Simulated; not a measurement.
# TaN: a line through an energy map

How does the energy of TaN (P-6m2, No. 187; 2 atoms in the cell) vary with lattice constant c, at lattice constant a (and b) = 2.906 Å?

Computed with an electronic-structure code (DFT PBE, scalar-relativistic, plane waves, PAW, unless a step's input says otherwise).

1 further run of the same task is left out (set aside as unsound or not needed).

## 1. The structure to begin with

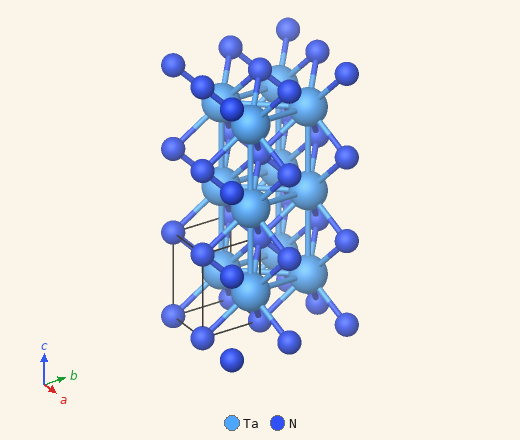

Start, viewed slightly off an axis; tantalum blue, nitrogen blue. 2×2×3 cells are drawn. Atoms on the faces are drawn again on the opposite ones.

Structure file:

```cif
data_structure
_symmetry_space_group_name_H-M 'P 1'
_symmetry_Int_Tables_number 1
_cell_length_a 2.9502
_cell_length_b 2.9502
_cell_length_c 2.8978
_cell_angle_alpha 90.000
_cell_angle_beta 90.000
_cell_angle_gamma 120.000
_cell_volume 21.84
loop_
_atom_site_label
_atom_site_type_symbol
_atom_site_fract_x
_atom_site_fract_y
_atom_site_fract_z
_atom_site_occupancy
Ta1 Ta 0.33333 0.66667 0.50000 1
N1 N 0.00000 0.00000 0.00000 1
```

This cell was relaxed beforehand with the same method: volume 10.92 Å³/atom, gap on the mesh none (metal).

## 2. The scan

The energy is mapped over the lattice constants a and c of the conventional cell.

- lattice constant a (and b): 5 values from 2.862 to 3.039 Å
- lattice constant c: 5 values from 2.666 to 3.130 Å

Nothing else is relaxed (symmetry fixes all fractional coordinates). Energies count from the relaxed crystal. Points are written as (first, second).

## 3. Point (2.906 Å, 2.666 Å)

File input.yaml:

```yaml
crystal:
  lattice:
    - [2.906, 0.0, 0.0]
    - [-1.453, 2.5166698234, 0.0]
    - [0.0, 0.0, 2.666]
  atoms:
    - { symbol: Ta, position: [0.3333333333, 0.6666666667, 0.5] }
    - { symbol: "N", position: [0.0, 0.0, 0.0] }
basis:
  ecutwfc: 520.0
kpoints:
  mp_grid: { grid: [18, 18, 16] }
hamiltonian:
  xc: pbe
scf:
  occupations: { method: gaussian, width: 0.15 }
output:
  forces: true
  stress: true
  eigenvalues: true
```

Run with:

```sh
dft run input.yaml --threads 1 --pin off --max-ram 2048MiB --backend cpu --events-out ev --progress --plain --runs-dir out
```

What it wrote:

```text
Warning: RAYON_NUM_THREADS=1 ignored (pool sized by the plan → 1); use --threads N
Engine: dft, aarch64-unknown-linux-gnu
Pseudopotentials: kind: paw
Pseudopotential: Ta, paw, valence charge 13, recommended cutoff 420 eV (normal), Ta.paw
Pseudopotential: N, paw, valence charge 5, recommended cutoff 420 eV (normal), N.paw
Functional definition: PBE
  parameter kappa = 0.804
  parameter beta = 0.06672455060314922
  exchange = pbe_x(kappa = kappa, mu = beta*pi^2/3)
  correlation = pbe_c(beta = beta)
Crystal: 2 atoms, lattice volume = 19.498 Å³
Basis set: ecut = 520 eV, 549 PW (Γ), exchange–correlation on 48×48×40 points (8 copies of the dense FFT grid, shifted against one another)
Bands: 13, of which v1, the nominal top of the filled ones, is band 9 counted from 1 (8 counted from 0)
Symmetry: 12 space group operations
Space group: P-6m2 (ITA 187), of the structure as read, at distance tolerance 2.7e-5 Å
k-points: 333 of 5184 (time reversal used)
Non-local potential: Ta, projectors of the file, l = 0: 3, l = 1: 2, l = 2: 2, l = 3: 1
Non-local potential: N, projectors of the file, l = 0: 2, l = 1: 2, l = 2: 1
PAW form: soft (Blöchl's): semilocal exchange-correlation on the pseudo side does not see the compensation charge
PAW one-centre angular grid: Ta, 590 points (default); XC on 64 Gauss nodes
PAW one-centre angular grid: N, 110 points (default); XC on 64 Gauss nodes
Initial density: superposition of atomic densities (neutral atoms: chi_scale 0, normalization atom), corrected by the library's trained network
Initial wavefunctions: pseudopotential atomic-orbital guess
Functional: x = pbe(κ = 0.804, μ = 0.2195149727645171), c = pbe(β = 0.06672455060314922)
SCF iter   1: F=—  HF=-10318.029456 eV  |F-HF|=—  |Δ(HF+E_count)|=         —  Δρ=1.16e-2  dr2=2.01e-2  ethr=1.77e-3  ⟨swp⟩=5.4  Hψ=21639  notcnv=0
preconditioner: auto → none  [metal: Δε(μ)=0.014 eV  Ē_g=12.038 eV  σ=0.150 eV  W_gap=0.05  n_scr=8 (ndim 8)  ℏωp=26.6 eV  f_vac=0.000  D(μ)=0.14/eV (n_scr^D=0)  sad-step TF]
SCF iter   2: F=—  HF=-10318.029328 eV  |F-HF|=—  |Δ(HF+E_count)|=   1.28e-4  Δρ=7.44e-3  dr2=1.00e-2  ethr=1.12e-4  ⟨swp⟩=1.0  Hψ=6993  notcnv=0
SCF iter   3: F=—  HF=-10318.027560 eV  |F-HF|=—  |Δ(HF+E_count)|=   1.77e-3  Δρ=1.09e-3  dr2=7.87e-5  ethr=5.56e-5  ⟨swp⟩=2.5  Hψ=6392  notcnv=0
SCF iter   4: F=—  HF=-10318.027592 eV  |F-HF|=—  |Δ(HF+E_count)|=   3.19e-5  Δρ=2.31e-4  dr2=9.37e-6  ethr=4.37e-7  ⟨swp⟩=2.0  Hψ=7241  notcnv=0
SCF iter   5: F=—  HF=-10318.027587 eV  |F-HF|=—  |Δ(HF+E_count)|=   4.55e-6  Δρ=3.99e-5  dr2=1.91e-7  ethr=5.20e-8  ⟨swp⟩=2.0  Hψ=6995  notcnv=0
SCF iter   6: F=-10318.027587 eV  HF=-10318.027587 eV  |F-HF|=3.17e-10  |Δ(HF+E_count)|=   3.75e-8  Δρ=4.35e-6  dr2=1.11e-9  ethr=5.56e-10  ⟨swp⟩=6.2  Hψ=20978  notcnv=0
SCF 1 converged in 6 iterations: F = -10318.027587 eV  dr2 = 1.11e-9
SCF converged after 6 iterations
Free energy (F): -10318.027587 eV
Harris-Foulkes:  -10318.027587 eV  (|F-HF|=3.17e-10)
Internal energy: -10318.026002 eV  (E = F + TS)
E sigma→0 (E₀):  -10318.026795 eV
Entropy (-TS):   -0.001585 eV (-0.793 meV/atom)
Fermi energy:    22.651221 eV
--- Per-component energies (eV) ---
  E_band       = -12.516852
  E_kinetic    = 509.094404
  E_local      = -544.141291  (includes V_loc(G=0)·N_el)
  E_nonlocal   = 61.833420
  E_hartree    = 190.623121
  E_xc         = -282.617835
  E_vxc        = -285.906987  (∫ρ·V_xc dr)
  E_paw        = -8525.862822  (= ΣΔE_a)
  E_vpaw       = -134.643061  (= ΣTr[D̂ρ^β])
  E_aug_tail   = 0.000074  (compensation charges beyond the density's cutoff)
  E_ewald      = -1726.955072
  E_smearing   = -0.001585  (= −TS)
  E_closure    = -0.000000  (closes the sum)
  Σ components = -10318.027587   (vs F -10318.027587, Δ=0.00e0)
--- Forces (eV/Å), atoms counted from 1 ---
  atom   1  Ta    -0.00000000     0.00000000     0.00000000
  atom   2  N      0.00000000     0.00000000     0.00000000
  max |Σ_I F_I| component: 3.70e-16 eV/Å
--- Stress (GPa, compression-positive) ---
       32.364410       0.000000       0.000000
        0.000000      32.364410       0.000000
        0.000000       0.000000      93.385070
  P = ⅓ Tr σ = 52.7046 GPa (527.046 kbar)
--- Band table (eV; the first three rows and the last of 333) ---
  k-point 0: bands = ["-45.5802", "-11.7199", "-11.7199", "-11.6719", "4.0073", "16.9947", "16.9947", "17.9651", "20.0189", "24.9670", "27.0696", "27.0696", "27.4304"]
  k-point 1: bands = ["-45.5753", "-11.7497", "-11.7131", "-11.7131", "4.1154", "17.0357", "17.0357", "17.8156", "20.1319", "25.1139", "26.1866", "26.1866", "28.1018"]
  k-point 2: bands = ["-45.5610", "-11.9663", "-11.6937", "-11.6937", "4.4254", "17.1527", "17.1527", "17.3066", "20.5983", "25.1158", "25.1158", "25.5047", "28.5192"]
  k-point 332: bands = ["-45.3484", "-13.0727", "-12.3557", "-12.2462", "6.1226", "13.2677", "15.4267", "18.7633", "22.4791", "27.4618", "28.2881", "30.5442", "31.0995"]
```

Wall time 9.2 s (1 thread of Arm Neoverse V1, shared host); peak memory 0.41 GiB.

Energy on the map's scale: 254 meV/atom.

## 4. Variant: dispersion d3bj, mixing.algorithm broyden, mixing.beta 0.05, mixing.ndim 16

input.yaml: that of step 3 with these lines changed.

```diff
@@ -14,7 +14,9 @@
   xc: pbe
+  dispersion: d3bj
 scf:
   occupations: { method: gaussian, width: 0.15 }
+  mixing: { algorithm: broyden, beta: 0.05, ndim: 16 }
 output:
   forces: true
+  eigenvalues: true
   stress: true
-  eigenvalues: true
```

Run with:

```sh
dft run input.yaml --threads 1 --pin off --max-ram 2048MiB --backend cpu --events-out ev --progress --plain --runs-dir out
```

What it wrote:

```text
Warning: RAYON_NUM_THREADS=1 ignored (pool sized by the plan → 1); use --threads N
[... 9 set-up lines as earlier in the session ...]
Crystal: 2 atoms, lattice volume = 19.498 Å³
Basis set: ecut = 520 eV, 549 PW (Γ), exchange–correlation on 48×48×40 points (8 copies of the dense FFT grid, shifted against one another)
Bands: 13, of which v1, the nominal top of the filled ones, is band 9 counted from 1 (8 counted from 0)
[... 2 set-up lines as earlier in the session ...]
k-points: 333 of 5184 (time reversal used)
[... 8 set-up lines as earlier in the session ...]
SCF iter   1: F=—  HF=-10319.061648 eV  |F-HF|=—  |Δ(HF+E_count)|=         —  Δρ=1.16e-2  dr2=2.01e-2  ethr=1.77e-3  ⟨swp⟩=5.4  Hψ=21639  notcnv=0
preconditioner: auto → none  [metal: Δε(μ)=0.014 eV  Ē_g=12.038 eV  σ=0.150 eV  W_gap=0.05  n_scr=8 (ndim 16)  ℏωp=26.6 eV  f_vac=0.000  D(μ)=0.14/eV (n_scr^D=0)  sad-step TF]
SCF iter   2: F=—  HF=-10319.061827 eV  |F-HF|=—  |Δ(HF+E_count)|=   1.79e-4  Δρ=1.10e-2  dr2=1.81e-2  ethr=1.12e-4  ⟨swp⟩=1.0  Hψ=6993  notcnv=0  κ⁻¹=1.0e0(r=1)
SCF iter   3: F=—  HF=-10319.060024 eV  |F-HF|=—  |Δ(HF+E_count)|=   1.80e-3  Δρ=4.89e-3  dr2=2.79e-3  ethr=1.01e-4  ⟨swp⟩=2.5  Hψ=5701  notcnv=0  κ⁻¹=8.6e-4(r=2)
SCF iter   4: F=—  HF=-10319.059974 eV  |F-HF|=—  |Δ(HF+E_count)|=   5.00e-5  Δρ=4.24e-3  dr2=2.11e-3  ethr=1.55e-5  ⟨swp⟩=1.0  Hψ=4329  notcnv=0  κ⁻¹=6.0e-4(r=3)
SCF iter   5: F=—  HF=-10319.059772 eV  |F-HF|=—  |Δ(HF+E_count)|=   2.02e-4  Δρ=6.54e-4  dr2=6.45e-5  ethr=1.17e-5  ⟨swp⟩=2.7  Hψ=6816  notcnv=0  κ⁻¹=3.7e-6(r=4)
SCF iter   6: F=—  HF=-10319.059762 eV  |F-HF|=—  |Δ(HF+E_count)|=   1.05e-5  Δρ=5.81e-4  dr2=3.94e-5  ethr=3.58e-7  ⟨swp⟩=2.3  Hψ=5661  notcnv=0  κ⁻¹=3.7e-6(r=5)
SCF iter   7: F=—  HF=-10319.059762 eV  |F-HF|=—  |Δ(HF+E_count)|=   2.41e-7  Δρ=1.19e-4  dr2=1.89e-6  ethr=2.19e-7  ⟨swp⟩=2.8  Hψ=7328  notcnv=0  κ⁻¹=8.8e-8(r=6)
SCF iter   8: F=—  HF=-10319.059762 eV  |F-HF|=—  |Δ(HF+E_count)|=   4.05e-9  Δρ=1.18e-4  dr2=1.85e-6  ethr=1.05e-8  ⟨swp⟩=1.0  Hψ=4329  notcnv=0  κ⁻¹=2.9e-9(r=7)
SCF iter   9: F=—  HF=-10319.059762 eV  |F-HF|=—  |Δ(HF+E_count)|=   1.49e-7  Δρ=1.11e-4  dr2=1.76e-6  ethr=1.03e-8  ⟨swp⟩=1.0  Hψ=4329  notcnv=0  κ⁻¹=2.7e-9(r=8)
SCF iter  10: F=-10319.059762 eV  HF=-10319.059762 eV  |F-HF|=1.41e-9  |Δ(HF+E_count)|=   2.38e-7  Δρ=1.25e-5  dr2=1.42e-8  ethr=5.56e-10  ⟨swp⟩=3.5  Hψ=17954  notcnv=0
the search or the solves at the SCF's close seem to have found levels that the self-consistency loop had missed (the run counts 1). By its estimate they hold under 1e-12 electrons; where the run keeps them, the occupations were computed again with them
SCF 1 converged in 10 iterations: F = -10319.059762 eV  dr2 = 1.42e-8
SCF converged after 10 iterations
Stability not checked: this state was not tested for a lower state beside it, because the mixer in use, unlike msr1, does not test its closes by its own steps (another_mixer; see scf.mixing.algorithm and scf.lower_state_search)
Free energy (F): -10319.059762 eV
Harris-Foulkes:  -10319.059762 eV  (|F-HF|=1.41e-9)
Internal energy: -10319.058177 eV  (E = F + TS)
E sigma→0 (E₀):  -10319.058969 eV
Entropy (-TS):   -0.001585 eV (-0.793 meV/atom)
Fermi energy:    22.651244 eV
--- Per-component energies (eV) ---
  E_band       = -12.516647
  E_kinetic    = 509.094391
  E_local      = -544.141209  (includes V_loc(G=0)·N_el)
  E_nonlocal   = 61.833499
  E_hartree    = 190.622963
  E_xc         = -282.617831
  E_vxc        = -285.906989  (∫ρ·V_xc dr)
  E_paw        = -8525.862815  (= ΣΔE_a)
  E_vpaw       = -134.643330  (= ΣTr[D̂ρ^β])
  E_aug_tail   = 0.000074  (compensation charges beyond the density's cutoff)
  E_ewald      = -1726.955072
  E_disp       = -1.032175  (pairwise vdW)
  E_smearing   = -0.001585  (= −TS)
  E_closure    = 0.000000  (closes the sum)
  Σ components = -10319.059762   (vs F -10319.059762, Δ=0.00e0)
--- Forces (eV/Å), atoms counted from 1 ---
  atom   1  Ta     0.00000000     0.00000000     0.00000000
  atom   2  N      0.00000000     0.00000000     0.00000000
  max |Σ_I F_I| component: 4.44e-16 eV/Å
--- Stress (GPa, compression-positive) ---
       23.544426       0.000000       0.000000
        0.000000      23.544426       0.000000
        0.000000       0.000000      84.572411
  P = ⅓ Tr σ = 43.8871 GPa (438.871 kbar)
--- Band table (eV; the first three rows and the last of 333) ---
  k-point 0: bands = ["-45.5802", "-11.7198", "-11.7198", "-11.6718", "4.0072", "16.9947", "16.9947", "17.9651", "20.0189", "24.9670", "27.0696", "27.0696", "27.4304"]
  k-point 1: bands = ["-45.5752", "-11.7497", "-11.7130", "-11.7130", "4.1154", "17.0357", "17.0357", "17.8156", "20.1319", "25.1139", "26.1866", "26.1866", "28.1018"]
  k-point 2: bands = ["-45.5610", "-11.9662", "-11.6936", "-11.6936", "4.4253", "17.1526", "17.1526", "17.3066", "20.5983", "25.1158", "25.1158", "25.5047", "28.5192"]
  k-point 332: bands = ["-45.3484", "-13.0727", "-12.3557", "-12.2461", "6.1225", "13.2676", "15.4267", "18.7633", "22.4791", "27.4618", "28.2881", "30.5442", "31.0994"]
```

Wall time 15 s (1 thread of Arm Neoverse V1, shared host); peak memory 0.41 GiB.

| run | ending | energy change | pressure (GPa) | gap (eV) | force (eV/Å) | cycles | time |
| --- | --- | --- | --- | --- | --- | --- | --- |
| step 3 | converged | 0 | 52.7 | 0.00 | 0.00 | 6 | 9.2 s |
| variant | converged | -516.1 meV/atom (offset of the dispersion model) | 43.9 | 0.00 | 0.00 | 10 | 15 s |

Changing the dispersion term and mixing moves the energy by -516.1 meV/atom, and the pressure goes from 52.7 to 43.9 GPa. The dispersion term adds attraction between atoms and pulls the pressure down. Cost: 10 SCF cycles against 6, 15 s against 9.2 s.

## 5. The run at (2.906 Å, 2.782 Å)

input.yaml: that of step 3 with these lines changed.

```diff
@@ -4,3 +4,3 @@
     - [-1.453, 2.5166698234, 0.0]
-    - [0.0, 0.0, 2.666]
+    - [0.0, 0.0, 2.7819]
   atoms:
@@ -20 +20,5 @@
   eigenvalues: true
+  write_density: true
+  write_potential: true
+  elf: true
+  volumetric_format: npy
```

Run with:

```sh
dft run input.yaml --threads 1 --pin off --max-ram 2048MiB --backend cpu --events-out ev --progress --plain --runs-dir out
```

What it wrote:

```text
Warning: RAYON_NUM_THREADS=1 ignored (pool sized by the plan → 1); use --threads N
[... 9 set-up lines as earlier in the session ...]
Crystal: 2 atoms, lattice volume = 20.345 Å³
Basis set: ecut = 520 eV, 563 PW (Γ), exchange–correlation on 48×48×48 points (8 copies of the dense FFT grid, shifted against one another)
Bands: 13, of which v1, the nominal top of the filled ones, is band 9 counted from 1 (8 counted from 0)
[... 2 set-up lines as earlier in the session ...]
k-points: 333 of 5184 (time reversal used)
[... 8 set-up lines as earlier in the session ...]
SCF iter   1: F=—  HF=-10318.383785 eV  |F-HF|=—  |Δ(HF+E_count)|=         —  Δρ=9.36e-3  dr2=1.06e-2  ethr=1.77e-3  ⟨swp⟩=5.5  Hψ=21677  notcnv=0
preconditioner: auto → none  [metal: Δε(μ)=0.097 eV  Ē_g=11.612 eV  σ=0.150 eV  W_gap=0.35  n_scr=8 (ndim 8)  ℏωp=26.0 eV  f_vac=0.000  D(μ)=0.07/eV (n_scr^D=0)  sad-step TF]
SCF iter   2: F=—  HF=-10318.384986 eV  |F-HF|=—  |Δ(HF+E_count)|=   1.20e-3  Δρ=5.94e-3  dr2=5.45e-3  ethr=5.91e-5  ⟨swp⟩=1.7  Hψ=7597  notcnv=0
SCF iter   3: F=—  HF=-10318.384569 eV  |F-HF|=—  |Δ(HF+E_count)|=   4.17e-4  Δρ=1.03e-3  dr2=6.84e-5  ethr=3.03e-5  ⟨swp⟩=2.4  Hψ=6360  notcnv=0
SCF iter   4: F=—  HF=-10318.384563 eV  |F-HF|=—  |Δ(HF+E_count)|=   5.65e-6  Δρ=1.64e-4  dr2=5.74e-6  ethr=3.80e-7  ⟨swp⟩=2.0  Hψ=7311  notcnv=0
SCF iter   5: F=—  HF=-10318.384560 eV  |F-HF|=—  |Δ(HF+E_count)|=   2.54e-6  Δρ=3.55e-5  dr2=2.09e-7  ethr=3.19e-8  ⟨swp⟩=2.0  Hψ=6989  notcnv=0
SCF iter   6: F=-10318.384560 eV  HF=-10318.384560 eV  |F-HF|=2.16e-10  |Δ(HF+E_count)|=   5.37e-8  Δρ=4.33e-6  dr2=1.72e-9  ethr=5.56e-10  ⟨swp⟩=9.7  Hψ=31334  notcnv=0
SCF 1 converged in 6 iterations: F = -10318.384560 eV  dr2 = 1.72e-9
SCF converged after 6 iterations
Free energy (F): -10318.384560 eV
Harris-Foulkes:  -10318.384560 eV  (|F-HF|=2.16e-10)
Internal energy: -10318.383793 eV  (E = F + TS)
E sigma→0 (E₀):  -10318.384177 eV
Entropy (-TS):   -0.000767 eV (-0.383 meV/atom)
Fermi energy:    21.559918 eV
--- Per-component energies (eV) ---
  E_band       = -29.639585
  E_kinetic    = 504.763638
  E_local      = -567.194950  (includes V_loc(G=0)·N_el)
  E_nonlocal   = 60.871715
  E_hartree    = 195.060206
  E_xc         = -281.497772
  E_vxc        = -284.424678  (∫ρ·V_xc dr)
  E_paw        = -8525.136893  (= ΣΔE_a)
  E_vpaw       = -133.774914  (= ΣTr[D̂ρ^β])
  E_aug_tail   = 0.000068  (compensation charges beyond the density's cutoff)
  E_ewald      = -1705.249805
  E_smearing   = -0.000767  (= −TS)
  E_closure    = 0.000000  (closes the sum)
  Σ components = -10318.384560   (vs F -10318.384560, Δ=0.00e0)
--- Forces (eV/Å), atoms counted from 1 ---
  atom   1  Ta    -0.00000000     0.00000000     0.00000000
  atom   2  N      0.00000000     0.00000000     0.00000000
  max |Σ_I F_I| component: 1.85e-16 eV/Å
--- Stress (GPa, compression-positive) ---
       21.666126       0.000000       0.000000
        0.000000      21.666126       0.000000
        0.000000       0.000000      43.607431
  P = ⅓ Tr σ = 28.9799 GPa (289.799 kbar)
--- Band table (eV; the first three rows and the last of 333) ---
  k-point 0: bands = ["-46.7131", "-12.9823", "-12.8050", "-12.8050", "3.3430", "16.5297", "16.5297", "17.1386", "18.7208", "23.9853", "25.5634", "25.5634", "25.9867"]
  k-point 1: bands = ["-46.7101", "-13.0361", "-12.8006", "-12.8006", "3.4372", "16.5657", "16.5657", "16.8815", "18.9321", "24.1300", "24.8483", "24.8483", "26.5310"]
  k-point 2: bands = ["-46.7014", "-13.1868", "-12.7879", "-12.7879", "3.7088", "16.2393", "16.6689", "16.6689", "19.4916", "23.9313", "23.9313", "24.5199", "26.9260"]
  k-point 332: bands = ["-46.5352", "-13.8994", "-13.4803", "-13.3898", "5.4240", "12.7597", "14.7045", "17.6622", "21.3053", "26.4005", "27.0225", "28.9449", "29.7072"]
```

Run time: 15 s. Hardware: 1 thread of Arm Neoverse V1, shared host; peak memory 0.4 GiB.

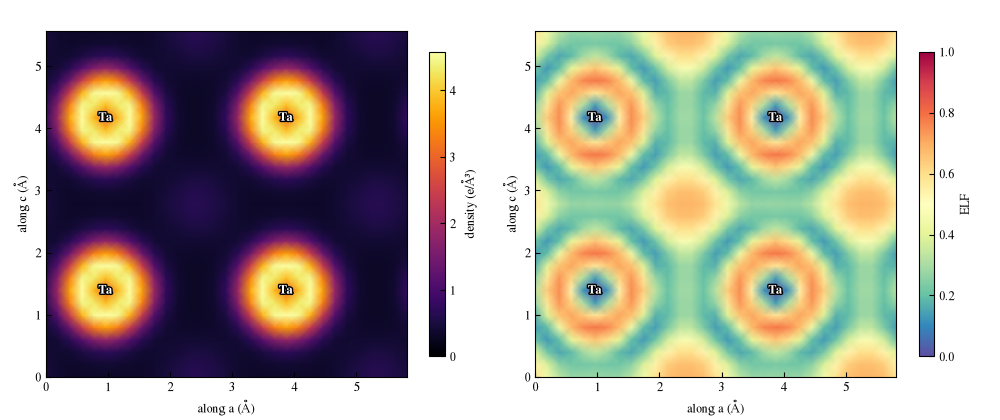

Density (left) and ELF (right) in a lattice plane of the grid's cell (edges 2.91 and 2.78 Å, at 0.667 of the third edge), which holds Ta. Only atoms in the plane are labelled. Both are smooth fields of the valence electrons: close to the nuclei they are not physical.

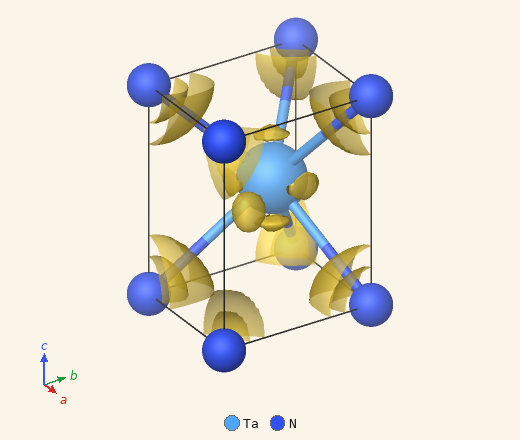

Surface of ELF = 0.75, drawn in one cell.

Outside the cores ELF peaks at 0.83 in the shell around N, 0.7 Å from N; 0.81 between the atoms, 1.7 Å from Ta.

Energy on the map's scale: 75 meV/atom.

(Continued in part 2 of 2.)
